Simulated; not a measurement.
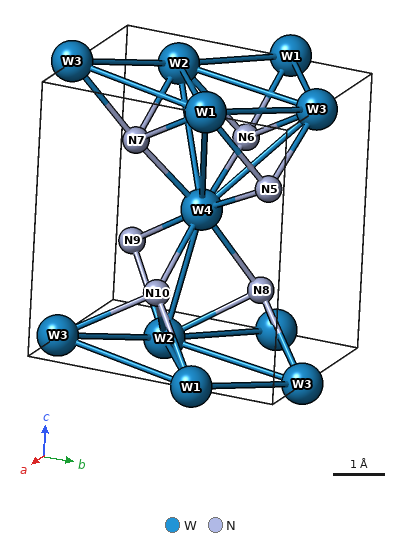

*The structure as given in the input (ball-and-stick view of the cell of the calculation, seen slightly off an axis; atoms are numbered from 1 in the order of the input).*

Near neighbours in the crystal (not all of them lie inside the picture): W has 6 N at 2.12 to 2.15 Å and 7 W at 2.90 to 3.02 Å; W has 6 N at 2.09 to 2.12 Å and 8 W at 2.77 to 2.96 Å; W has 6 N at 2.01 to 2.14 Å and 4 W at 2.77 to 3.02 Å; N has 4 W at 2.01 to 2.15 Å.

## Geometry relaxation, with input and output: W2N3 (part 1 of 2)

- system: W2N3 (Cm, 10 atoms in the cell)
- method: DFT PBE, scalar-relativistic, plane waves, PAW, no spin polarisation

The structure derives from a Materials Project entry. It belongs to a series of runs on one base structure; here: volume × 1.03, shape and atoms relaxed. Figures and captions count atoms from 1; the log counts them from 0 in places.

The input
```yaml
crystal:
  lattice:
    - [2.5354367715, -4.3636185547, 0.0004525474]
    - [2.5354367715, 4.3636185547, 0.0004525474]
    - [-1.706502952, 0.0, 5.142989723]
  atoms:
    - { symbol: W, position: [0.0060752735, 0.669190663, 0.0085857412] }
    - { symbol: W, position: [0.3228512492, 0.3228512492, 0.9840625861] }
    - { symbol: W, position: [0.669190663, 0.0060752735, 0.0085857412] }
    - { symbol: W, position: [0.5085396866, 0.5085396866, 0.5228739684] }
    - { symbol: "N", position: [0.9071077912, 0.9071077912, 0.7501969701] }
    - { symbol: "N", position: [0.2541682611, 0.5884019814, 0.7477420177] }
    - { symbol: "N", position: [0.5884019814, 0.2541682611, 0.7477420177] }
    - { symbol: "N", position: [0.4193325445, 0.7351809864, 0.2500026592] }
    - { symbol: "N", position: [0.0964885629, 0.0964885629, 0.2522056193] }
    - { symbol: "N", position: [0.7351809864, 0.4193325445, 0.2500026592] }
basis:
  ecutwfc: 420
kpoints:
  mp_grid: { grid: [8, 8, 8] }
hamiltonian:
  xc: pbe
scf:
  occupations: { method: gaussian, width: 0.1 }
output:
  forces: true
  stress: true
  eigenvalues: true
  write_density: true
  write_potential: true
  elf: true
  volumetric_format: npy
relax:
  adjacent_minimum: "off"
  f_tol: 0.01
  max_steps: 30
  cell: { stress_tol: 0.1, fix: [volume] }
```

Launched with:
```bash
dft run input.yaml --threads 2 --pin off --max-ram 5120MiB --backend cpu --events-out ev --progress --plain --runs-dir out
```

Log
```
Engine: dft, x86_64-unknown-linux-gnu
Pseudopotentials: kind: paw
Pseudopotential: W, paw, valence charge 14, recommended cutoff 420 eV (normal), W.paw
Pseudopotential: N, paw, valence charge 5, recommended cutoff 420 eV (normal), N.paw
Functional definition: PBE
  parameter kappa = 0.804
  parameter beta = 0.06672455060314922
  exchange = pbe_x(kappa = kappa, mu = beta*pi^2/3)
  correlation = pbe_c(beta = beta)
Crystal: 10 atoms, lattice volume = 113.808 Å³
Basis set: ecut = 420 eV, 2245 PW (Γ), exchange–correlation on 72×72×80 points (8 copies of the dense FFT grid, shifted against one another)
Bands: 53, of which v1, the nominal top of the filled ones, is band 43 counted from 1 (42 counted from 0)
Symmetry: 2 space group operations
Space group: Cm (ITA 8), of the structure as read, at distance tolerance 4.8e-5 Å
k-points: 150 of 512 (time reversal used)
Non-local potential: W, projectors of the file, l = 0: 3, l = 1: 2, l = 2: 2, l = 3: 1
Non-local potential: N, projectors of the file, l = 0: 2, l = 1: 2, l = 2: 1
PAW form: soft (Blöchl's): semilocal exchange-correlation on the pseudo side does not see the compensation charge
PAW one-centre angular grid: W, 590 points (default); XC on 64 Gauss nodes
PAW one-centre angular grid: N, 110 points (default); XC on 64 Gauss nodes
Initial density: superposition of atomic densities (neutral atoms: chi_scale 0, normalization atom), corrected by the library's trained network
Initial wavefunctions: pseudopotential atomic-orbital guess
Functional: x = pbe(κ = 0.804, μ = 0.2195149727645171), c = pbe(β = 0.06672455060314922)
SCF iter   1: F=—  HF=-43847.763897 eV  |F-HF|=—  |Δ(HF+E_count)|=         —  Δρ=1.66e-2  dr2=6.72e-1  ethr=1.77e-3  ⟨swp⟩=7.2  Hψ=32484  notcnv=0
preconditioner: auto → Resta (q_TF=auto, 2.604 Å⁻¹)  ε∞=8.5  [insulator: Δε(μ)=0.136 eV  Ē_g=9.345 eV  σ=0.100 eV  W_gap=0.62  n_scr=32 (ndim 8)  ℏωp=25.6 eV  f_vac=0.028  D(μ)=0.18/eV (n_scr^D=0)  ε∞_Penn≈8.5]
SCF iter   2: F=—  HF=-43847.673185 eV  |F-HF|=—  |Δ(HF+E_count)|=   9.07e-2  Δρ=5.51e-3  dr2=1.91e-2  ethr=7.81e-4  ⟨swp⟩=2.0  Hψ=10147  notcnv=0  defer=492
SCF iter   3: F=—  HF=-43847.675603 eV  |F-HF|=—  |Δ(HF+E_count)|=   2.42e-3  Δρ=3.18e-3  dr2=6.16e-3  ethr=2.22e-5  ⟨swp⟩=2.0  Hψ=10480  notcnv=0  defer=492
SCF iter   4: F=—  HF=-43847.676772 eV  |F-HF|=—  |Δ(HF+E_count)|=   1.17e-3  Δρ=1.54e-3  dr2=2.58e-3  ethr=7.17e-6  ⟨swp⟩=2.1  Hψ=10752  notcnv=0  defer=492
SCF iter   5: F=—  HF=-43847.676748 eV  |F-HF|=—  |Δ(HF+E_count)|=   2.35e-5  Δρ=3.42e-4  dr2=1.75e-4  ethr=3.00e-6  ⟨swp⟩=2.0  Hψ=10450  notcnv=0  defer=492
SCF iter   6: F=—  HF=-43847.676754 eV  |F-HF|=—  |Δ(HF+E_count)|=   5.62e-6  Δρ=1.02e-4  dr2=1.99e-5  ethr=2.04e-7  ⟨swp⟩=2.2  Hψ=11828  notcnv=0  defer=492
SCF iter   7: F=—  HF=-43847.676767 eV  |F-HF|=—  |Δ(HF+E_count)|=   1.31e-5  Δρ=4.78e-5  dr2=4.15e-6  ethr=2.31e-8  ⟨swp⟩=2.0  Hψ=11337  notcnv=0  defer=492
SCF iter   8: F=—  HF=-43847.676767 eV  |F-HF|=—  |Δ(HF+E_count)|=  2.18e-10  Δρ=1.46e-5  dr2=2.74e-7  ethr=4.82e-9  ⟨swp⟩=2.0  Hψ=10551  notcnv=0  defer=492
SCF iter   9: F=—  HF=-43847.676767 eV  |F-HF|=—  |Δ(HF+E_count)|=   2.24e-7  Δρ=1.04e-5  dr2=1.58e-7  ethr=1.16e-10  ⟨swp⟩=17.9  Hψ=66346  notcnv=0
SCF iter  10: F=-43847.676767 eV  HF=-43847.676767 eV  |F-HF|=5.13e-9  |Δ(HF+E_count)|=   2.02e-8  Δρ=4.06e-6  dr2=2.10e-8  ethr=1.16e-10  ⟨swp⟩=10.0  Hψ=54545  notcnv=0
SCF 1 converged in 10 iterations: F = -43847.676767 eV  dr2 = 2.10e-8
  greatest PAW one-centre occupation: 1.000 electrons in one spin orbital (limit 2), on the W atom at site 3 (counted from 0), in its partial waves of l = 0
relax step   1: F+E_penalty+E_count = -43847.67676697 eV  Δ(F+E_penalty+E_count) = +0.000e0 eV  max|allowed force component| = 3.052e-1 eV/Å  Δτ_max = 0.0000 Å  P = -9.279 GPa  Ω = 113.808 Å³  fix = [volume]  reactions: volume -9.279 GPa  (10 SCF iters, dr2 threshold 1.00e-7 eV, accepted)
Initial density: handed on by an earlier stage of this run
Initial wavefunctions: those handed on with the density
iter 1 solved again at ethr=1.68e-5 eV; its pass at ethr=3.10e-3 eV (dr2=1.44e-2 eV) is discarded
SCF iter   1: F=—  HF=-43847.697947 eV  |F-HF|=—  |Δ(HF+E_count)|=         —  Δρ=3.75e-3  dr2=1.39e-2  ethr=1.68e-5  ⟨swp⟩=2.0  Hψ=34156  notcnv=0
preconditioner: auto → Resta (q_TF=auto, 2.604 Å⁻¹)  ε∞=8.4  [insulator: Δε(μ)=0.134 eV  Ē_g=9.416 eV  σ=0.100 eV  W_gap=0.61  n_scr=32 (ndim 8)  ℏωp=25.6 eV  f_vac=0.033  D(μ)=0.25/eV (n_scr^D=0)  ε∞_Penn≈8.4]
SCF iter   2: F=—  HF=-43847.695014 eV  |F-HF|=—  |Δ(HF+E_count)|=   2.93e-3  Δρ=1.56e-3  dr2=2.85e-3  ethr=1.61e-5  ⟨swp⟩=2.0  Hψ=11914  notcnv=0
SCF iter   3: F=—  HF=-43847.694495 eV  |F-HF|=—  |Δ(HF+E_count)|=   5.19e-4  Δρ=8.11e-4  dr2=6.92e-4  ethr=3.31e-6  ⟨swp⟩=2.1  Hψ=9956  notcnv=0
SCF iter   4: F=—  HF=-43847.694315 eV  |F-HF|=—  |Δ(HF+E_count)|=   1.79e-4  Δρ=1.41e-4  dr2=1.77e-5  ethr=8.05e-7  ⟨swp⟩=2.0  Hψ=11980  notcnv=0
SCF iter   5: F=—  HF=-43847.694317 eV  |F-HF|=—  |Δ(HF+E_count)|=   1.19e-6  Δρ=9.50e-5  dr2=1.37e-5  ethr=2.06e-8  ⟨swp⟩=2.1  Hψ=12592  notcnv=0
SCF iter   6: F=-43847.694315 eV  HF=-43847.694315 eV  |F-HF|=1.82e-8  |Δ(HF+E_count)|=   2.05e-6  Δρ=1.93e-5  dr2=5.76e-7  ethr=1.16e-9  ⟨swp⟩=12.9  Hψ=73333  notcnv=0
SCF 2 converged in 6 iterations: F = -43847.694315 eV  dr2 = 5.76e-7
relax step   2: F+E_penalty+E_count = -43847.69431455 eV  Δ(F+E_penalty+E_count) = -1.755e-2 eV  max|allowed force component| = 1.861e-1 eV/Å  Δτ_max = 0.0238 Å  P = -7.041 GPa  Ω = 113.808 Å³  energy of the carried Pulay correction = +1.244e-16 eV  fix = [volume]  reactions: volume -7.041 GPa  (6 SCF iters, dr2 threshold 1.00e-6 eV, accepted)
iter 1 solved again at ethr=9.41e-7 eV; its pass at ethr=3.10e-3 eV (dr2=8.09e-4 eV) is discarded
SCF iter   1: F=—  HF=-43847.697738 eV  |F-HF|=—  |Δ(HF+E_count)|=         —  Δρ=1.03e-3  dr2=7.91e-4  ethr=9.41e-7  ⟨swp⟩=2.6  Hψ=36623  notcnv=0
preconditioner: auto → Resta (q_TF=auto, 2.604 Å⁻¹)  ε∞=8.4  [insulator: Δε(μ)=0.139 eV  Ē_g=9.401 eV  σ=0.100 eV  W_gap=0.63  n_scr=32 (ndim 8)  ℏωp=25.6 eV  f_vac=0.032  D(μ)=0.24/eV (n_scr^D=0)  ε∞_Penn≈8.4]
SCF iter   2: F=—  HF=-43847.697608 eV  |F-HF|=—  |Δ(HF+E_count)|=   1.30e-4  Δρ=5.47e-4  dr2=2.20e-4  ethr=9.19e-7  ⟨swp⟩=2.5  Hψ=11168  notcnv=0
SCF iter   3: F=—  HF=-43847.697571 eV  |F-HF|=—  |Δ(HF+E_count)|=   3.68e-5  Δρ=2.33e-4  dr2=6.69e-5  ethr=2.55e-7  ⟨swp⟩=2.0  Hψ=11068  notcnv=0
SCF iter   4: F=—  HF=-43847.697559 eV  |F-HF|=—  |Δ(HF+E_count)|=   1.23e-5  Δρ=4.44e-5  dr2=1.38e-6  ethr=7.78e-8  ⟨swp⟩=2.0  Hψ=11672  notcnv=0
SCF iter   5: F=-43847.697558 eV  HF=-43847.697559 eV  |F-HF|=4.26e-7  |Δ(HF+E_count)|=   1.20e-7  Δρ=1.99e-5  dr2=5.74e-7  ethr=1.16e-9  ⟨swp⟩=14.6  Hψ=69791  notcnv=0
SCF 3 converged in 5 iterations: F = -43847.697558 eV  dr2 = 5.74e-7
relax step   3: F+E_penalty+E_count = -43847.69755822 eV  Δ(F+E_penalty+E_count) = -3.244e-3 eV  max|allowed force component| = 2.157e-2 eV/Å  Δτ_max = 0.0072 Å  P = -7.314 GPa  Ω = 113.808 Å³  fix = [volume]  reactions: volume -7.314 GPa  (5 SCF iters, dr2 threshold 1.00e-6 eV, accepted)
iter 1 solved again at ethr=2.26e-8 eV; its pass at ethr=3.10e-3 eV (dr2=1.95e-5 eV) is discarded
SCF iter   1: F=—  HF=-43847.697644 eV  |F-HF|=—  |Δ(HF+E_count)|=         —  Δρ=1.56e-4  dr2=1.99e-5  ethr=2.26e-8  ⟨swp⟩=3.0  Hψ=40187  notcnv=0
preconditioner: auto → Resta (q_TF=auto, 2.604 Å⁻¹)  ε∞=8.4  [insulator: Δε(μ)=0.138 eV  Ē_g=9.402 eV  σ=0.100 eV  W_gap=0.63  n_scr=32 (ndim 8)  ℏωp=25.6 eV  f_vac=0.032  D(μ)=0.24/eV (n_scr^D=0)  ε∞_Penn≈8.4]
SCF iter   2: F=—  HF=-43847.697642 eV  |F-HF|=—  |Δ(HF+E_count)|=   1.19e-6  Δρ=8.14e-5  dr2=4.57e-6  ethr=2.26e-8  ⟨swp⟩=2.1  Hψ=10301  notcnv=0
SCF iter   3: F=—  HF=-43847.697642 eV  |F-HF|=—  |Δ(HF+E_count)|=   6.88e-7  Δρ=3.42e-5  dr2=1.03e-6  ethr=5.32e-9  ⟨swp⟩=2.6  Hψ=11890  notcnv=0
SCF iter   4: F=—  HF=-43847.697642 eV  |F-HF|=—  |Δ(HF+E_count)|=   1.29e-7  Δρ=7.29e-6  dr2=5.89e-8  ethr=1.20e-9  ⟨swp⟩=2.0  Hψ=11552  notcnv=0
SCF iter   5: F=-43847.697642 eV  HF=-43847.697642 eV  |F-HF|=6.36e-9  |Δ(HF+E_count)|=   2.00e-9  Δρ=3.33e-6  dr2=1.41e-8  ethr=6.00e-11  ⟨swp⟩=11.2  Hψ=57371  notcnv=0
SCF 4 converged in 5 iterations: F = -43847.697642 eV  dr2 = 1.41e-8
relax step   4: F+E_penalty+E_count = -43847.69764152 eV  Δ(F+E_penalty+E_count) = -8.331e-5 eV  max|allowed force component| = 5.821e-3 eV/Å  Δτ_max = 0.0008 Å  P = -7.328 GPa  Ω = 113.808 Å³  fix = [volume]  reactions: volume -7.328 GPa  (5 SCF iters, dr2 threshold 5.16e-8 eV, accepted)
Initial wavefunctions: pseudopotential atomic-orbital guess (no wavefunctions were taken with the density)
iter 1 solved again at ethr=1.02e-7 eV; its pass at ethr=3.10e-3 eV (dr2=8.75e-5 eV) is discarded
SCF iter   1: F=—  HF=-43847.697658 eV  |F-HF|=—  |Δ(HF+E_count)|=         —  Δρ=2.20e-5  dr2=3.74e-8  ethr=1.02e-7  ⟨swp⟩=4.1  Hψ=54724  notcnv=0
SCF iter   2: F=—  HF=-43847.697669 eV  |F-HF|=—  |Δ(HF+E_count)|=   1.09e-5  Δρ=1.14e-5  dr2=9.48e-9  ethr=4.35e-11  ⟨swp⟩=4.2  Hψ=21200  notcnv=0
SCF iter   3: F=—  HF=-43847.697670 eV  |F-HF|=—  |Δ(HF+E_count)|=   9.92e-7  Δρ=2.29e-6  dr2=3.32e-9  ethr=1.10e-11  ⟨swp⟩=2.0  Hψ=12000  notcnv=0
SCF iter   4: F=-43847.697670 eV  HF=-43847.697670 eV  |F-HF|=9.68e-10  |Δ(HF+E_count)|=   1.91e-8  Δρ=4.61e-7  dr2=1.74e-10  ethr=1.00e-12  ⟨swp⟩=9.7  Hψ=53894  notcnv=0
SCF 5 converged in 4 iterations: F = -43847.697670 eV  dr2 = 1.74e-10
relax step   5: F+E_penalty+E_count = -43847.69767023 eV  Δ(F+E_penalty+E_count) = -2.871e-5 eV  max|allowed force component| = 5.839e-3 eV/Å  Δτ_max = 0.0000 Å  P = -7.327 GPa  Ω = 113.808 Å³  fix = [volume]  reactions: volume -7.327 GPa  stress off target by 5.49e-2 GPa on what of the cell is left free  SCF on the basis re-selected at this cell (its energy is not comparable with the rows above)  (4 SCF iters)
```

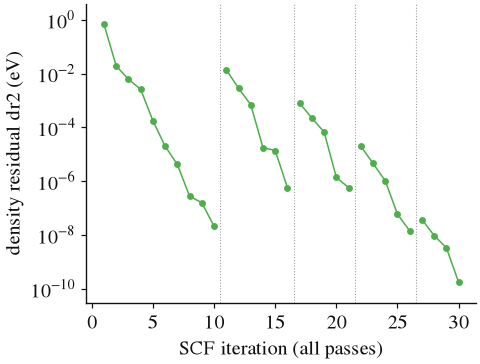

*Convergence of the self-consistent field: density residual dr2 against the SCF iteration. The dotted lines part the SCF passes of the relaxation: geometry steps, rejected trials and re-solves on a re-selected basis.*

The 5 passes take 4 to 10 iterations each, 30 in all.

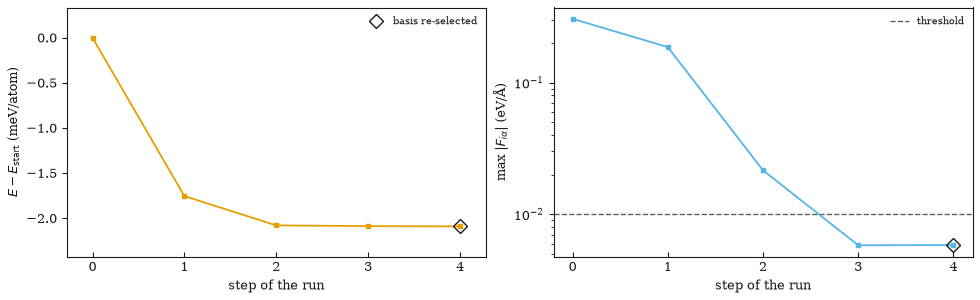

*Progress of the relaxation, step by step (the first geometry is step 0 here and step 1 in the log).*

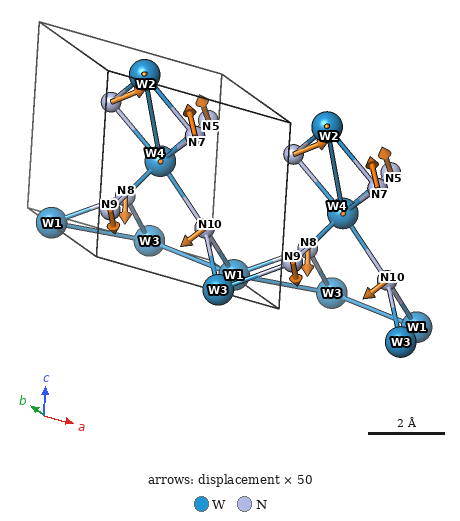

*The starting structure with the displacements as orange arrows, magnified 50 times (ball-and-stick view of the cell of the calculation, repeated 2 × 1 × 1, seen slightly off an axis).*

The largest moves relative to the cell, 0.021 Å, are those of N6 and N7. By element the largest moves are N 0.021 Å, W 0.002 Å. The drawn cell changes at constant volume: a = b 5.047 → 5.043 Å (−0.1 %), c 5.419 → 5.427 Å (+0.2 %). Distances before and after: W2–N9 2.116 → 2.098 Å, W2–N10 2.114 → 2.097 Å, W1–N7 2.139 → 2.125 Å, W1–N5 2.134 → 2.121 Å. The space group stays Cm (No. 8). The energy falls by 2.1 meV per atom in 3 geometry steps. Largest force component: 0.31 eV/Å at the start, 0.0058 eV/Å at the end. Pressure: −9.28 GPa at the start and −7.33 GPa at the end. A last SCF at the same geometry on a re-selected plane-wave basis shifts the energy by next to nothing (0.0 meV per atom). (Atoms are counted from 1 in the order of the input.)

```
basis re-selected at this cell: Δ(F+E_penalty+E_count) = -2.871e-5 eV, ΔP = +0.001 GPa vs the last step (what re-selecting the basis moved, of the pressure what is left beyond the Pulay correction that the steps carried, after the strain that the cell walked since its last selection, with what the two solves' SCF thresholds leave and, on support functions, any second-order correction that the steps lacked; it is no measure of the basis error at this ecutwfc). This SCF's stress stands 5.49e-2 GPa from its target on what of the cell is left free (relax.cell.stress_tol is 1.00e-1 GPa) and its largest allowed force component is 5.84e-3 eV/Å (relax.f_tol is 1.00e-2 eV/Å): within both
SCF converged after 4 iterations
Free energy (F): -43847.697670 eV
Harris-Foulkes:  -43847.697670 eV  (|F-HF|=9.68e-10)
Internal energy: -43847.696458 eV  (E = F + TS)
E sigma→0 (E₀):  -43847.697064 eV
Entropy (-TS):   -0.001212 eV (-0.121 meV/atom)
Fermi energy:    15.949904 eV
```

Time and hardware: the PBE fixed-volume relaxation behind this (10 atoms in its input) needed 4.1 min (wall time) on 2 threads of Intel Xeon Platinum 8259CL (Skylake/Cascade Lake), with a peak memory of 0.94 GiB. The host was shared with other jobs. The program was a development build.
